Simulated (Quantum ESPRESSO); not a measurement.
# Bands by layer and vacuum level of bilayer GeS2, part 2 of 7

Aim: the bands that angle-resolved photoemission would see on bilayer GeS2, and the vacuum level.

Quantum ESPRESSO 7.5; DFT, PBEsol, plane waves, ultrasoft GBRV pseudopotentials, scalar-relativistic.

So far, gap on the k-mesh (eV): step 2 (the crystal that the slab is cut from) 1.04.

## Step 3: Relaxing the atoms

System of this step: GeS2. The cell holds 6 atoms: 4 S and 2 Ge. Its edges and angles: a = 3.487 Å, b = 3.487 Å, c = 23.500 Å, α = 90.0°, β = 90.0°, γ = 90.0°. It derives from GeS2. How the cell was made: sheets cut from a layered crystal; 2 sheets. Regions: L1, 1 atom (1 S); L2, 1 atom (1 Ge); L3, 1 atom (1 S); rest, 3 atoms (2 S and 1 Ge). Vacuum lies along c.

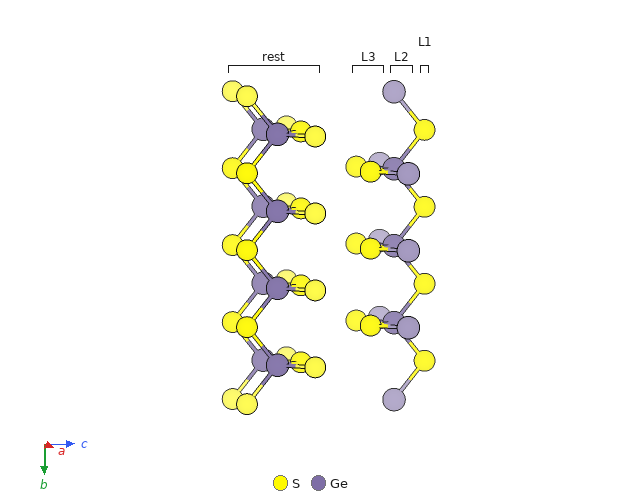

The cell of this step (sulfur yellow, germanium purple). 1×3×1 cells are drawn. Some periodic images of atoms are drawn too.

Levels and vacuum steps follow bond lengths, so the atoms are relaxed first. A dispersion term is on, which sets the spacing of the sheets.

File relax.in:

```
&control
  calculation = 'relax'
  prefix = 'pes'
  outdir = './tmp'
  pseudo_dir = './pp'
  tprnfor = .true.
  nstep = 45
  forc_conv_thr = 0.00117
/
&system
  ibrav = 0
  nat = 6
  ntyp = 2
  ecutwfc = 40.0
  ecutrho = 200.0
  occupations = 'smearing'
  nbnd = 34
  smearing = 'fd'
  degauss = 0.00147
  vdw_corr = 'dft-d3'
  dftd3_version = 4
/
&electrons
  conv_thr = 6e-09
  mixing_beta = 0.3
  electron_maxstep = 120
  mixing_mode = 'local-TF'
/
&ions
/
ATOMIC_SPECIES
S 32.0600 s_pbesol_v1.4.uspp.F.UPF
Ge 72.6300 ge_pbesol_v1.4.uspp.F.UPF
CELL_PARAMETERS angstrom
 3.487349550 0.000000000 0.000000000
 0.000000000 3.487349550 0.000000000
 0.000000000 0.000000000 23.500184640
ATOMIC_POSITIONS crystal
S 0.500000000 0.000000000 0.680853571
Ge 0.500000000 0.500000000 0.621067413
S 0.000000000 0.500000000 0.561281254
S 0.500000000 0.000000000 0.438718746
Ge 0.000000000 0.000000000 0.378932587
S 0.000000000 0.500000000 0.319146429
K_POINTS automatic
6 6 1 0 0 0
```

Launch:

```
$ OMP_NUM_THREADS=1 mpirun -n 8 pw.x -nk 4 -in relax.in > relax.out
```

The log of the run:

```text
[banner, memory and clock lines left out]
Program PWSCF v.7.5 starts

          URL

     Message from routine setup:
     using ibrav=0 with symmetry is DISCOURAGED, use correct ibrav instead

     bravais-lattice index     =            0
     lattice parameter (alat)  =       6.5901  a.u.
     unit-cell volume          =    1928.6740 (a.u.)^3
     number of atoms/cell      =            6
     number of atomic types    =            2
     number of electrons       =        52.00
     number of Kohn-Sham states=           34
     kinetic-energy cutoff     =      40.0000  Ry
     charge density cutoff     =     200.0000  Ry
     scf convergence threshold =      6.0E-09
     mixing beta               =       0.3000
     number of iterations used =            8  local-TF  mixing
     energy convergence thresh.=      1.0E-04
     force convergence thresh. =      1.2E-03
     Exchange-correlation= SLA  PW   PSX  PSC
                           (   1   4  10   8   0   0   0)
     nstep                     =           45

     celldm(1)=   6.590136  celldm(2)=   0.000000  celldm(3)=   0.000000
     celldm(4)=   0.000000  celldm(5)=   0.000000  celldm(6)=   0.000000

     crystal axes: (cart. coord. in units of alat)
               a(1) = (   1.000000   0.000000   0.000000 )
               a(2) = (   0.000000   1.000000   0.000000 )
               a(3) = (   0.000000   0.000000   6.738695 )

     reciprocal axes: (cart. coord. in units 2 pi/alat)
               b(1) = (  1.000000  0.000000  0.000000 )
               b(2) = (  0.000000  1.000000  0.000000 )
               b(3) = (  0.000000  0.000000  0.148397 )

     PseudoPot. # 1 for S  read from file:
     ./pp/s_pbesol_v1.4.uspp.F.UPF
     Pseudo is Ultrasoft + core correction, Zval =  6.0
     Generated by new atomic code, or converted to UPF format
     Using radial grid of  907 points,  6 beta functions with:
                l(1) =   0
                l(2) =   0
                l(3) =   1
                l(4) =   1
                l(5) =   2
                l(6) =   2
     Q(r) pseudized with  8 coefficients,  rinner =    1.300   1.300   1.300
                                                       1.300   1.300

     PseudoPot. # 2 for Ge read from file:
     ./pp/ge_pbesol_v1.4.uspp.F.UPF
     Pseudo is Ultrasoft + core correction, Zval = 14.0
     Generated by new atomic code, or converted to UPF format
     Using radial grid of  873 points,  6 beta functions with:
                l(1) =   0
                l(2) =   0
                l(3) =   1
                l(4) =   1
                l(5) =   2
                l(6) =   2
     Q(r) pseudized with  8 coefficients,  rinner =    1.400   1.400   1.400
                                                       1.400   1.400

     atomic species   valence    mass     pseudopotential
     S                 6.00    32.06000     S ( 1.00)
     Ge               14.00    72.63000     Ge( 1.00)

      8 Sym. Ops., with inversion, found ( 4 have fractional translation)

   Cartesian axes

     site n.     atom                  positions (alat units)
         1        S      tau(   1) = (   0.5000000   0.0000000   4.5880645  )
         2        Ge     tau(   2) = (   0.5000000   0.5000000   4.1851838  )
         3        S      tau(   3) = (   0.0000000   0.5000000   3.7823031  )
         4        S      tau(   4) = (   0.5000000   0.0000000   2.9563918  )
         5        Ge     tau(   5) = (   0.0000000   0.0000000   2.5535111  )
         6        S      tau(   6) = (   0.0000000   0.5000000   2.1506304  )

     DFT-D3 Dispersion Correction (3-body terms):
       Reference C6 values for interpolation:

         atom   Coordination number   C6
         S          0.000           268.01
         S          0.995           261.99
         S          1.990           251.62
         Ge         0.000           727.09
         Ge         0.943           633.70
         Ge         1.945           573.31
         Ge         2.919           459.90
         Ge         3.897           360.58

       Values used:

         atom   Coordination number  R0_AB[au]  C6      C8
         S          2.165            3.128    251.67  12329.61
         Ge         4.260            3.649    360.70  33221.24
         S          2.214            3.128    251.65  12328.85
         S          2.214            3.128    251.65  12328.85
         Ge         4.260            3.649    360.70  33221.24
         S          2.165            3.128    251.67  12329.61

         Molecular C6 ( Ry / a.u.^6 ) =     10281.01

     number of k points=    16  Fermi-Dirac smearing, width (Ry)=  0.0015
                       cart. coord. in units 2pi/alat
        k(    1) = (   0.0000000   0.0000000   0.0000000), wk =   0.0555556
        k(    2) = (   0.0000000   0.1666667   0.0000000), wk =   0.1111111
        k(    3) = (   0.0000000   0.3333333   0.0000000), wk =   0.1111111
        k(    4) = (   0.0000000  -0.5000000   0.0000000), wk =   0.0555556
        k(    5) = (   0.1666667   0.1666667   0.0000000), wk =   0.2222222
        k(    6) = (   0.1666667   0.3333333   0.0000000), wk =   0.2222222
        k(    7) = (   0.1666667  -0.5000000   0.0000000), wk =   0.1111111
        k(    8) = (   0.3333333   0.3333333   0.0000000), wk =   0.2222222
        k(    9) = (   0.3333333  -0.5000000   0.0000000), wk =   0.1111111
        k(   10) = (  -0.5000000  -0.5000000   0.0000000), wk =   0.0555556
        k(   11) = (   0.1666667   0.0000000   0.0000000), wk =   0.1111111
        k(   12) = (   0.3333333   0.0000000   0.0000000), wk =   0.1111111
        k(   13) = (  -0.5000000   0.0000000   0.0000000), wk =   0.0555556
        k(   14) = (   0.3333333   0.1666667   0.0000000), wk =   0.2222222
        k(   15) = (  -0.5000000   0.1666667   0.0000000), wk =   0.1111111
        k(   16) = (  -0.5000000   0.3333333   0.0000000), wk =   0.1111111

     Dense  grid:    91975 G-vectors     FFT dimensions: (  30,  30, 200)

     Smooth grid:    66019 G-vectors     FFT dimensions: (  30,  30, 180)

     Initial potential from superposition of free atoms

     starting charge      51.9982, renormalised to      52.0000

     negative rho (up, down):  1.988E-04 0.000E+00
     Starting wfcs are   34 randomized atomic wfcs

     per-process dynamical memory:    70.5 Mb

     Self-consistent Calculation

     iteration #  1     ecut=    40.00 Ry     beta= 0.30
     Davidson diagonalization with overlap
     ethr =  1.00E-02,  avg # of iterations =  4.3

     Threshold (ethr) on eigenvalues was too large:
     Diagonalizing with lowered threshold

[...]
Threshold (ethr) on eigenvalues was too large:
     Diagonalizing with lowered threshold

[...]
End of self-consistent calculation

[...]
k = 0.1667-0.5000 0.0000 (  8230 PWs)   bands (ev):

[...]
k = 0.3333-0.5000 0.0000 (  8202 PWs)   bands (ev):

[...]
k =-0.5000-0.5000 0.0000 (  8236 PWs)   bands (ev):

[...]
-2.2589  -2.2589   1.4373   1.4373   2.3665   2.3665 
[... cut ...]
 3.7

[...]
End of self-consistent calculation

[...]
k = 0.0000-0.5000 0.0000 (  8246 PWs)   bands (ev):

[...]
k = 0.1667-0.5000 0.0000 (  8230 PWs)   bands (ev):

[...]
k = 0.3333-0.5000 0.0000 (  8202 PWs)   bands (ev):

[...]
k =-0.5000-0.5000 0.0000 (  8236 PWs)   bands (ev):

[...]
k =-0.5000 0.0000 0.0000 (  8246 PWs)   bands (ev):

[...]
k =-0.5000 0.1667 0.0000 (  8230 PWs)   bands (ev):

[...]
k =-0.5000 0.3333 0.0000 (  8202 PWs)   bands (ev):

[...]
the Fermi energy is     0.2048 ev

!    total energy              =    -522.62763127 Ry
[...]
smearing contrib. (-TS)   =      -0.00000000 Ry
     internal energy E=F+TS    =    -522.62763127 Ry

     The total energy is F=E-TS. E is the sum of the following terms:
     one-electron contribution =   -2164.01074619 Ry
     hartree contribution      =    1104.96882952 Ry
     xc contribution           =    -148.61486491 Ry
     ewald contribution        =     685.10715703 Ry
     DFT-D3 Dispersion         =      -0.07800673 Ry

     convergence has been achieved in  11 iterations

[...]
Forces acting on atoms (cartesian axes, Ry/au):

     atom    1 type  1   force =     0.00000000    0.00000000   -0.00820169
     atom    2 type  2   force =     0.00000000    0.00000000   -0.00193459
     atom    3 type  1   force =     0.00000000    0.00000000    0.00520941
     atom    4 type  1   force =     0.00000000    0.00000000   -0.00520941
     atom    5 type  2   force =     0.00000000    0.00000000    0.00193459
     atom    6 type  1   force =     0.00000000    0.00000000    0.00820169

     Total force =     0.014011     Total SCF correction =     0.000020
     Energy error            =      2.8E-04 Ry
     Gradient error          =      8.2E-03 Ry/Bohr

     number of scf cycles    =  10
     number of bfgs steps    =   9

     energy             old  =    -522.6273463589 Ry
     energy             new  =    -522.6276312738 Ry

     CASE: energy            _new < energy            _old

     new trust radius        =       0.0642794960 bohr
     new conv_thr            =       0.0000000002 Ry

ATOMIC_POSITIONS (crystal)
S                0.5000000000        0.0000000000        0.6779047329
Ge               0.5000000000        0.5000000000        0.6172039816
S                0.0000000000        0.5000000000        0.5563860870
S                0.5000000000        0.0000000000        0.4436139130
Ge               0.0000000000        0.0000000000        0.3827960184
S                0.0000000000        0.5000000000        0.3220952671

     XML data file
     NEW-OLD atomic charge density approx. for the potential

[...]
per-process dynamical memory:   100.1 Mb

     Self-consistent Calculation

[...]
total energy              =    -522.62803459 Ry
     estimated scf accuracy    <       0.00000313 Ry

     iteration #  5     ecut=    40.00 Ry     beta= 0.30
     Davidson diagonalization with overlap
     ethr =  6.02E-09,  avg # of iterations =  1.3

     negative rho (up, down):  6.342E-05 0.000E+00

     total energy              =    -522.62803486 Ry
     estimated scf accuracy    <       0.00000035 Ry

     iteration #  6     ecut=    40.00 Ry     beta= 0.30
     Davidson diagonalization with overlap
     ethr =  6.66E-10,  avg # of iterations =  2.6

     negative rho (up, down):  6.102E-05 0.000E+00

     total energy              =    -522.62803493 Ry
     estimated scf accuracy    <       0.00000007 Ry

     iteration #  7     ecut=    40.00 Ry     beta= 0.30
     Davidson diagonalization with overlap
     ethr =  1.36E-10,  avg # of iterations =  2.6

     negative rho (up, down):  5.390E-05 0.000E+00

     total energy              =    -522.62803491 Ry
     estimated scf accuracy    <       0.00000006 Ry

     iteration #  8     ecut=    40.00 Ry     beta= 0.30
     Davidson diagonalization with overlap
     ethr =  1.19E-10,  avg # of iterations =  1.2

     negative rho (up, down):  5.424E-05 0.000E+00

     total energy              =    -522.62803490 Ry
     estimated scf accuracy    <          8.3E-09 Ry

     iteration #  9     ecut=    40.00 Ry     beta= 0.30
     Davidson diagonalization with overlap
     ethr =  1.60E-11,  avg # of iterations =  2.5

     negative rho (up, down):  5.363E-05 0.000E+00

     total energy              =    -522.62803490 Ry
     estimated scf accuracy    <          1.0E-09 Ry

     iteration # 10     ecut=    40.00 Ry     beta= 0.30
     Davidson diagonalization with overlap
     ethr =  1.97E-12,  avg # of iterations =  4.0

     negative rho (up, down):  5.363E-05 0.000E+00

     total energy              =    -522.62803490 Ry
     estimated scf accuracy    <          6.4E-10 Ry

     iteration # 11     ecut=    40.00 Ry     beta= 0.30
     Davidson diagonalization with overlap
     ethr =  1.23E-12,  avg # of iterations =  1.6

     negative rho (up, down):  5.400E-05 0.000E+00

     total energy              =    -522.62803490 Ry
     estimated scf accuracy    <          2.9E-10 Ry

     iteration # 12     ecut=    40.00 Ry     beta= 0.30
     Davidson diagonalization with overlap
     ethr =  5.60E-13,  avg # of iterations =  2.0

     negative rho (up, down):  5.239E-05 0.000E+00

     End of self-consistent calculation

[...]
k = 0.0000 0.1667 0.0000 (  8279 PWs)   bands (ev):

[...]
k = 0.0000 0.3333 0.0000 (  8221 PWs)   bands (ev):

[...]
k = 0.0000-0.5000 0.0000 (  8246 PWs)   bands (ev):

[...]
k = 0.1667 0.1667 0.0000 (  8253 PWs)   bands (ev):

[...]
k = 0.1667 0.3333 0.0000 (  8233 PWs)   bands (ev):

[...]
k = 0.1667-0.5000 0.0000 (  8230 PWs)   bands (ev):

[...]
4.9946   4.9946

          k = 0.3333 0.3333 0.0000 (  8222 PWs)   bands (ev):

[...]
6.0692   6.6180

          k = 0.3333-0.5000 0.0000 (  8202 PWs)   bands (ev):

[...]
6.0057   6.0057

          k =-0.5000-0.5000 0.0000 (  8236 PWs)   bands (ev):

[...]
5.8351   5.8351

          k = 0.1667 0.0000 0.0000 (  8279 PWs)   bands (ev):

[...]
5.0965   5.1599

          k = 0.3333 0.0000 0.0000 (  8221 PWs)   bands (ev):

[...]
4.9030   5.2070

          k =-0.5000 0.0000 0.0000 (  8246 PWs)   bands (ev):

   -25.5236 -25.5236 -25.5034 -25.5034 -25.4980 -25.4980 -25.4707 -25.4707
   -25.4478 -25.4478 -13.9390 -13.9390 -12.9028 -12.9028  -8.7042  -8.7042
    -5.0754  -5.0754  -3.5826  -3.5826  -2.9879  -2.9879  -2.4216  -2.4216
    -0.4538  -0.4538   1.2069   1.2069   3.8225   3.8225   4.4431   4.4431
     4.8146   4.8146

          k = 0.3333 0.1667 0.0000 (  8233 PWs)   bands (ev):

   -25.5196 -25.5196 -25.5101 -25.5101 -25.4914 -25.4914 -25.4743 -25.4743
   -25.4480 -25.4480 -14.1501 -14.0935 -12.8746 -12.7236  -8.1602  -8.0157
    -5.3375  -4.7449  -4.1556  -4.1471  -3.4175  -3.2251  -2.4457  -1.9607
    -1.3723  -1.0621   1.8963   2.3896   3.6918   3.8434   3.9605   4.4036
     5.2510   5.3489

          k =-0.5000 0.1667 0.0
```

Run time: 7.9 min. Hardware: 8 MPI ranks of Arm Neoverse N1, shared host; 63 min of CPU time.

The steps of the relaxation:

```csv
step,energy less that of the first step (eV),largest force (eV/Å)
1,0.0000,0.1586
2,-0.0011,0.1237
3,-0.0019,0.0878
4,-0.0029,0.0475
5,-0.0036,0.0899
6,-0.0043,0.1153
7,-0.0052,0.1343
8,-0.0068,0.1557
9,-0.0093,0.1811
10,-0.0132,0.2109
11,-0.0187,0.2417
12,-0.0261,0.2715
13,-0.0344,0.2933
14,-0.0392,0.2571
15,-0.0472,0.1174
16,-0.0490,0.0094
17,-0.0491,0.0006
```

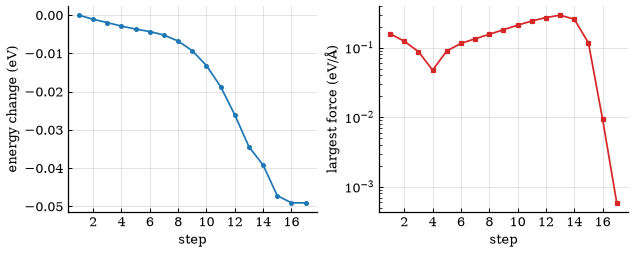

Energy and largest force along the relaxation.

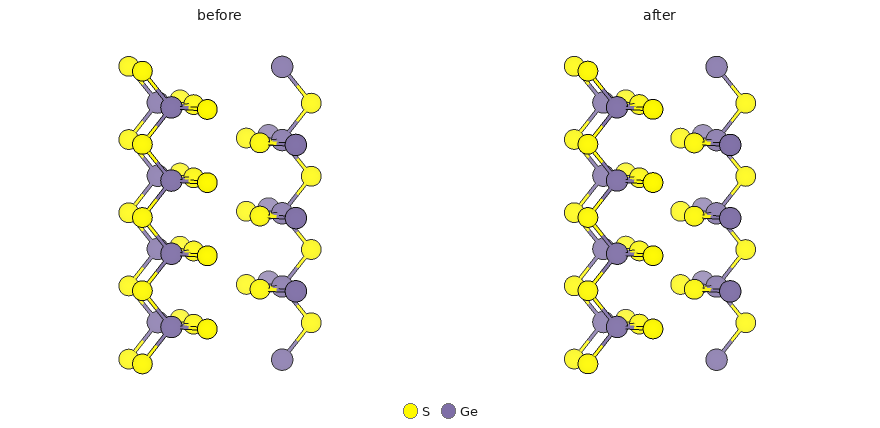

Before and after, at one scale.

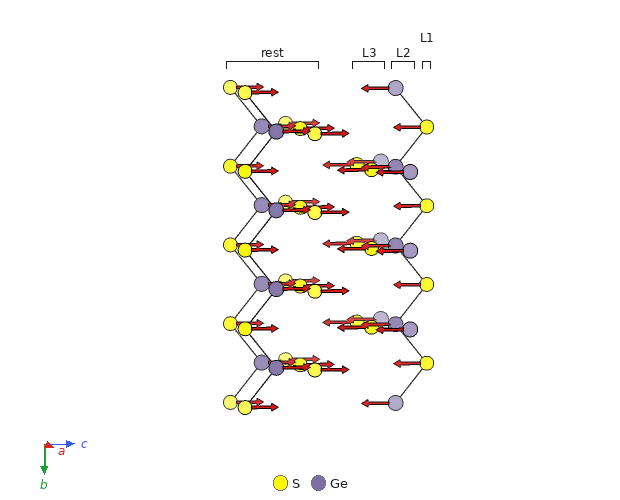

Displacements in the relaxation, exaggerated; the longest in the cell stands for 0.28 Å. 1×3×1 cells are drawn. Some periodic images of atoms are drawn too.

The atoms that moved most (Å):

```csv
atom,dx,dy,dz,length
S4,0.000,0.000,0.277,0.277
S3,0.000,0.000,-0.277,0.277
Ge2,0.000,0.000,-0.272,0.272
Ge5,0.000,0.000,0.272,0.272
S6,0.000,0.000,0.268,0.268
S1,0.000,0.000,-0.268,0.268
```

Final coordinates:

```xyz
6
Lattice="3.4873 0.0000 0.0000 0.0000 3.4873 0.0000 0.0000 0.0000 23.5002" Properties=species:S:1:pos:R:3
S     1.7437    0.0000   15.7326
Ge    1.7437    1.7437   14.3236
S     0.0000    1.7437   12.9133
S     1.7437    0.0000   10.5869
Ge    0.0000    0.0000    9.1766
S     0.0000    1.7437    7.7676
```

A gap read on the k-mesh alone can miss the band edges.

This step gave:

```
free energy       : -7110.7471 eV
Fermi energy      : 0.2582 eV
gap on the k-mesh : 1.206 eV
```

The relaxation ends 8.2 meV an atom lower, with a largest force of 5.9e-4 eV/Å.

(Part 2 of 7 ends here.)

[Logs are printed without paths, hosts, clocks, repeated set-up lines and the standing remarks that a program may print on its own settings, such as how far it seeks lower states.]

[Hosts, paths, dates, database ids (printed as entryN), source tags and the programs' standing remarks are cut or masked in the printed files.]

[Maps of the electrostatic potential energy from the unnamed code leave out the sawtooth potential of an applied field or a dipole correction, so their vacuum need not be flat; work functions include it.]
